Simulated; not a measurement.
C$_{13}$O: single-point calculation (part 1 of 2)

- system: C$_{13}$O (slab, 14 atoms in the cell)
- method: DFT PBE+D3(BJ), scalar-relativistic, plane waves, PAW, PAW set soft_1, no spin polarisation

The structure derives from an entry of the Crystallography Open Database. Figures and captions count atoms from 1; the log counts them from 0 in places.

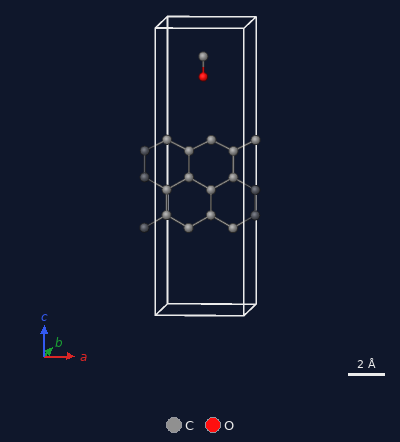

*The structure (ball-and-stick view of the cell of the calculation, with the vacuum cut short, seen slightly off an axis; neighbours outside the cell are drawn fainter).*

Input file
```yaml
crystal:
  lattice:
    - [4.9292228642, 0.0, 0.0]
    - [0.6166368893, 3.558657877, 0.0]
    - [0.0, 0.0, 23.8476438428]
  atoms:
    - { symbol: C, position: [0.3564276876, 0.1499632917, 0.167731455] }
    - { symbol: C, position: [0.8564276876, 0.1499632917, 0.167731455] }
    - { symbol: C, position: [0.0989390266, 0.2099625279, 0.1962045776] }
    - { symbol: C, position: [0.5989390266, 0.2099625279, 0.1962045776] }
    - { symbol: C, position: [0.0841110447, 0.3299262015, 0.2531343088] }
    - { symbol: C, position: [0.5841110447, 0.3299262015, 0.2531343088] }
    - { symbol: C, position: [0.3266667321, 0.3895095623, 0.2808506109] }
    - { symbol: C, position: [0.8266667321, 0.3895095623, 0.2808506109] }
    - { symbol: C, position: [0.3105178165, 0.5194459265, 0.3401478832] }
    - { symbol: C, position: [0.8105178165, 0.5194459265, 0.3401478832] }
    - { symbol: C, position: [0.0532190674, 0.5779314599, 0.3647171142] }
    - { symbol: C, position: [0.5532190674, 0.5779314599, 0.3647171142] }
    - { symbol: O, position: [0.4282190674, 0.8279314599, 0.5072888509] }
    - { symbol: C, position: [0.4282190674, 0.8279314599, 0.5555116443] }
basis:
  ecutwfc: 420
kpoints:
  mp_grid: { grid: [6, 8, 1] }
hamiltonian:
  xc: pbe
  pseudopotentials: { kind: paw, paw: { folder: soft_1 } }
  dispersion: d3bj
scf:
  occupations: { method: gaussian, width: 0.05 }
output:
  forces: true
  eigenvalues: true
  write_density: true
  write_potential: true
  elf: true
  volumetric_format: npy
efield:
  axis: 3
  dipole_correction: true
  ramp_width: 0.04
```

Run on 1 thread of AMD EPYC (Zen 3), 32 GiB of memory available, shared host.

Command:
```bash
dft run input.yaml --threads 1 --pin off --max-ram 3072MiB --backend cpu --events-out ev --progress --plain --runs-dir out
```

What the program printed
```
Engine: dft, x86_64-unknown-linux-gnu
Pseudopotentials: kind: paw
Pseudopotential: C, paw, valence charge 4, recommended cutoff 420 eV (normal), [file]
Pseudopotential: O, paw, valence charge 6, recommended cutoff 420 eV (normal), [file]
Functional definition: PBE
  parameter kappa = 0.804
  parameter beta = 0.06672455060314922
  exchange = pbe_x(kappa = kappa, mu = beta*pi^2/3)
  correlation = pbe_c(beta = beta)
Crystal: 14 atoms, lattice volume = 418.321 Å³
Basis set: ecut = 420 eV, 8139 PW (Γ), exchange–correlation on 72×50×320 points (8 copies of the dense FFT grid, shifted against one another)
Bands: 43, of which v1, the nominal top of the filled ones, is band 29 counted from 1 (28 counted from 0)
Symmetry: 1 space group operations
Space group: P1 (ITA 1), of the structure as read, at distance tolerance 7.5e-5 Å
k-points: 26 of 48 (time reversal used)
Non-local potential: C, projectors of the file, l = 0: 2, l = 1: 2, l = 2: 1
Non-local potential: O, projectors of the file, l = 0: 2, l = 1: 2, l = 2: 1
PAW form: soft (Blöchl's): semilocal exchange-correlation on the pseudo side does not see the compensation charge
PAW one-centre angular grid: C, 110 points (default); XC on 64 Gauss nodes
PAW one-centre angular grid: O, 110 points (default); XC on 64 Gauss nodes
Initial wavefunctions: pseudopotential atomic-orbital guess
Functional: x = pbe(κ = 0.804, μ = 0.2195149727645171), c = pbe(β = 0.06672455060314922)
SCF iter   1: F=—  HF=-3822.895789 eV  |F-HF|=—  |Δ(HF+E_count)|=         —  Δρ=6.88e-2  dr2=2.05e1  ethr=3.10e-3  p=0.000 e·Å  D=3.16e-7 V/Å  ΔV_dip=-0.00 eV  dr2_dipole=1.49e0  V_vac-E_F(+/−)=8.69/8.69 eV  ⟨swp⟩=8.3  Hψ=5724  notcnv=0  defer=76
efield: sawtooth ramp at fractional position 0.8416 (placed from the atoms, in the widest stretch of the axis that holds none; the zero of the levels goes with the place), width 0.0400; the density the first Hamiltonian is built on has a dipole p = 0.000 e·Å; the dipole correction subtracts the counter field D = 3.16e-7 V/Å, which shifts the + side's vacuum level by -0.00 eV against the − side's; the planar-averaged density in the ramp window peaks in size at 5.6e-7 e/Å³
preconditioner: auto → LDOS  [metal: Δε(μ)=0.014 eV  Ē_g=13.428 eV  σ=0.050 eV  W_gap=0.15  n_scr=50 (ndim 8)  ℏωp=13.6 eV  f_vac=0.560  D(μ)=9.53/eV (n_scr^D=56)  β→1.0]
SCF iter   2: F=—  HF=-3818.964687 eV  |F-HF|=—  |Δ(HF+E_count)|=    3.93e0  Δρ=5.74e-2  dr2=1.53e1  ethr=3.10e-3  p=0.213 e·Å  D=9.20e-2 V/Å  ΔV_dip=-2.19 eV  dr2_dipole=9.98e-1  V_vac-E_F(+/−)=5.81/8.00 eV  ⟨swp⟩=3.7  Hψ=3248  notcnv=0  defer=178
SCF iter   3: F=—  HF=-3823.639905 eV  |F-HF|=—  |Δ(HF+E_count)|=    4.68e0  Δρ=8.23e-2  dr2=1.20e2  ethr=3.10e-3  p=-0.343 e·Å  D=-1.48e-1 V/Å  ΔV_dip=3.53 eV  dr2_dipole=5.35e1  V_vac-E_F(+/−)=11.05/7.52 eV  ⟨swp⟩=4.0  Hψ=3512  notcnv=0  defer=210  recentre
SCF iter   4: F=—  HF=-3816.899731 eV  |F-HF|=—  |Δ(HF+E_count)|=    6.74e0  Δρ=2.22e-2  dr2=4.23e0  ethr=3.10e-3  p=0.372 e·Å  D=1.61e-1 V/Å  ΔV_dip=-3.84 eV  dr2_dipole=1.10e0  V_vac-E_F(+/−)=3.85/7.69 eV  ⟨swp⟩=3.2  Hψ=2612  notcnv=0  defer=178
SCF iter   5: F=—  HF=-3816.514197 eV  |F-HF|=—  |Δ(HF+E_count)|=   3.86e-1  Δρ=7.87e-3  dr2=8.67e-1  ethr=3.10e-3  p=0.304 e·Å  D=1.32e-1 V/Å  ΔV_dip=-3.14 eV  dr2_dipole=3.55e-1  V_vac-E_F(+/−)=4.49/7.62 eV  ⟨swp⟩=2.4  Hψ=2236  notcnv=0  defer=169
SCF iter   6: F=—  HF=-3816.462354 eV  |F-HF|=—  |Δ(HF+E_count)|=   5.18e-2  Δρ=3.82e-3  dr2=2.33e-1  ethr=1.49e-3  p=0.241 e·Å  D=1.04e-1 V/Å  ΔV_dip=-2.49 eV  dr2_dipole=1.27e-1  V_vac-E_F(+/−)=4.77/7.26 eV  ⟨swp⟩=2.0  Hψ=1430  notcnv=0  defer=184
SCF iter   7: F=—  HF=-3816.423996 eV  |F-HF|=—  |Δ(HF+E_count)|=   3.84e-2  Δρ=2.66e-3  dr2=9.51e-2  ethr=4.02e-4  p=0.156 e·Å  D=6.76e-2 V/Å  ΔV_dip=-1.61 eV  dr2_dipole=7.69e-4  V_vac-E_F(+/−)=5.40/7.01 eV  ⟨swp⟩=2.0  Hψ=1158  notcnv=0  defer=185
SCF iter   8: F=—  HF=-3816.400009 eV  |F-HF|=—  |Δ(HF+E_count)|=   2.40e-2  Δρ=2.05e-3  dr2=6.36e-2  ethr=1.64e-4  p=0.075 e·Å  D=3.23e-2 V/Å  ΔV_dip=-0.77 eV  dr2_dipole=6.10e-3  V_vac-E_F(+/−)=6.12/6.89 eV  ⟨swp⟩=2.3  Hψ=1934  notcnv=0  defer=172
SCF iter   9: F=—  HF=-3816.393621 eV  |F-HF|=—  |Δ(HF+E_count)|=   6.39e-3  Δρ=1.24e-3  dr2=2.60e-2  ethr=1.10e-4  p=0.022 e·Å  D=9.38e-3 V/Å  ΔV_dip=-0.22 eV  dr2_dipole=6.68e-3  V_vac-E_F(+/−)=6.63/6.85 eV  ⟨swp⟩=1.9  Hψ=1263  notcnv=0  defer=168
SCF iter  10: F=—  HF=-3816.393306 eV  |F-HF|=—  |Δ(HF+E_count)|=   3.15e-4  Δρ=3.42e-4  dr2=1.42e-3  ethr=4.49e-5  p=0.011 e·Å  D=4.66e-3 V/Å  ΔV_dip=-0.11 eV  dr2_dipole=1.04e-4  V_vac-E_F(+/−)=6.74/6.85 eV  ⟨swp⟩=1.2  Hψ=1111  notcnv=0  defer=168
SCF iter  11: F=—  HF=-3816.392923 eV  |F-HF|=—  |Δ(HF+E_count)|=   3.83e-4  Δρ=4.07e-4  dr2=1.09e-3  ethr=2.46e-6  p=0.028 e·Å  D=1.20e-2 V/Å  ΔV_dip=-0.29 eV  dr2_dipole=1.71e-5  V_vac-E_F(+/−)=6.58/6.86 eV  ⟨swp⟩=2.0  Hψ=1617  notcnv=0  defer=168
SCF iter  12: F=—  HF=-3816.392754 eV  |F-HF|=—  |Δ(HF+E_count)|=   1.69e-4  Δρ=1.26e-4  dr2=1.25e-4  ethr=1.88e-6  p=0.026 e·Å  D=1.13e-2 V/Å  ΔV_dip=-0.27 eV  dr2_dipole=4.82e-6  V_vac-E_F(+/−)=6.58/6.85 eV  ⟨swp⟩=2.0  Hψ=1439  notcnv=0  defer=168
SCF iter  13: F=—  HF=-3816.392754 eV  |F-HF|=—  |Δ(HF+E_count)|=   6.64e-7  Δρ=7.37e-5  dr2=4.10e-5  ethr=2.15e-7  p=0.026 e·Å  D=1.14e-2 V/Å  ΔV_dip=-0.27 eV  dr2_dipole=4.45e-6  V_vac-E_F(+/−)=6.58/6.85 eV  ⟨swp⟩=2.0  Hψ=1094  notcnv=0  defer=168
SCF iter  14: F=—  HF=-3816.392832 eV  |F-HF|=—  |Δ(HF+E_count)|=   7.75e-5  Δρ=4.79e-5  dr2=1.74e-5  ethr=7.06e-8  p=0.027 e·Å  D=1.15e-2 V/Å  ΔV_dip=-0.27 eV  dr2_dipole=5.23e-7  V_vac-E_F(+/−)=6.58/6.85 eV  ⟨swp⟩=2.0  Hψ=1580  notcnv=0  defer=168
SCF iter  15: F=—  HF=-3816.392831 eV  |F-HF|=—  |Δ(HF+E_count)|=   1.25e-6  Δρ=2.44e-5  dr2=3.23e-6  ethr=3.00e-8  p=0.027 e·Å  D=1.17e-2 V/Å  ΔV_dip=-0.28 eV  dr2_dipole=1.94e-7  V_vac-E_F(+/−)=6.57/6.85 eV  ⟨swp⟩=2.0  Hψ=1580  notcnv=0  defer=168
SCF iter  16: F=—  HF=-3816.392831 eV  |F-HF|=—  |Δ(HF+E_count)|=   4.47e-7  Δρ=4.91e-6  dr2=2.02e-7  ethr=5.57e-9  p=0.027 e·Å  D=1.17e-2 V/Å  ΔV_dip=-0.28 eV  dr2_dipole=7.73e-10  V_vac-E_F(+/−)=6.58/6.85 eV  ⟨swp⟩=2.0  Hψ=1700  notcnv=0  defer=168
SCF iter  17: F=-3816.392831 eV  HF=-3816.392831 eV  |F-HF|=3.71e-8  |Δ(HF+E_count)|=   2.08e-7  Δρ=1.75e-6  dr2=1.64e-8  ethr=1.72e-10  p=0.027 e·Å  D=1.17e-2 V/Å  ΔV_dip=-0.28 eV  dr2_dipole=7.56e-12  V_vac-E_F(+/−)=6.58/6.86 eV  ⟨swp⟩=29.9  Hψ=11069  notcnv=0
SCF 1 converged in 17 iterations: F = -3816.392831 eV  dr2 = 1.64e-8
  greatest PAW one-centre occupation: 0.892 electrons in one spin orbital (limit 2), on the O atom at site 12 (counted from 0), in its partial waves of l = 0
```

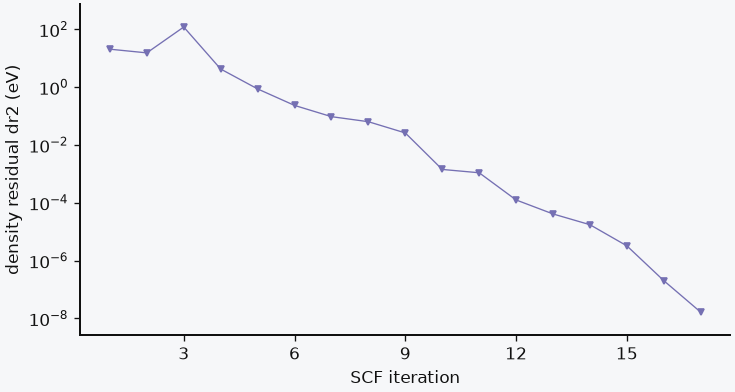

*Convergence of the self-consistent field: density residual dr2 against the SCF iteration.*

The residual comes down, with one marked jump up, by a factor of about 8, at step 3.

```
WARN: The output density's exchange-correlation potential varies sharply where the density is thin. Do not read a vacuum level from v_tot or v_xc, or from such a field of the output density. On a cell that repeats whose density bears no net charge and no dipole along the vacuum's axis use v_es (v_loc + v_h of the components); under efield.dipole_correction with no amplitude use v_es + v_field, which holds any external_charges[].barrier, or the levels of the report's work_function block, which leave it out; under a non-zero efield.amplitude the vacuum is tilted and has no level; on a cell that repeats and bears such a dipole with no correction it is tilted too, and efield.dipole_correction with no amplitude gives each side of its ramp a level where efield: is served; in a cell that repeats whose density bears a net charge (total_charge, or a fill off its count) it is curved and has none; of a slab under crystal.periodic whose density bears no net charge use v_es, which has a level on each side, short of where the two are joined; of another it falls or rises all the way out and has none; of a slab beside external_charges read slab_vacuum_level instead, which it has where they leave it neutral. The grid or the basis barely resolves most such structure, and the values can differ between equally converged runs; as a rule a tighter scf.convergence.dr2_threshold does not remove it. Where the density itself ripples (under the LDA too) a higher basis.ecutwfc lessens it. The files hold the spikes' plane waves up to the density's cutoff. Files: v_tot_of_output_density and the like, and their columns of v_z.tsv (output.write_potential); v_xc_of_output_density and the like, and their columns of v_comp_z.tsv (output.write_potential_components). Measured: with its Gaussian average of σ = 0.25 Å subtracted twice, the exchange-correlation potential is over 0.1 eV at 1618 of the grid points where the equally averaged density (valence and model cores) is under 1e-3 e/Å³, and 1.72 eV at the most among them, at an averaged density of 5.1e-4 e/Å³. The input density's (outcome.potential() and, of a run that writes arrays, v_tot and v_xc) is over 0.1 eV, so measured, at 1625 points of its own thin density, 1.72 eV at the most. See output.write_potential in the manual, Limitations
SCF converged after 17 iterations
Free energy (F): -3816.392831 eV
Harris-Foulkes:  -3816.392831 eV  (|F-HF|=3.71e-8)
Internal energy: -3816.376628 eV  (E = F + TS)
E sigma→0 (E₀):  -3816.384730 eV
Entropy (-TS):   -0.016203 eV (-1.157 meV/atom)
Fermi energy:    -2.752513 eV
Dipole field:    D = 0.011697 V/Å  (p = 0.027042 e·Å, saw-weighted, corrected)
Work function:   Φ+ = 6.5766 eV   Φ− = 6.8555 eV
Levels:          The Fermi level and band energies are counted from a zero that moves with the ramp; work functions are not
```

Cost: the PBE+D3(BJ) single point behind this (14 atoms in its input) took 1.9 min of wall time on one thread of AMD EPYC 7R43 (Zen 3). The machine was shared with other jobs. The program was a development build.
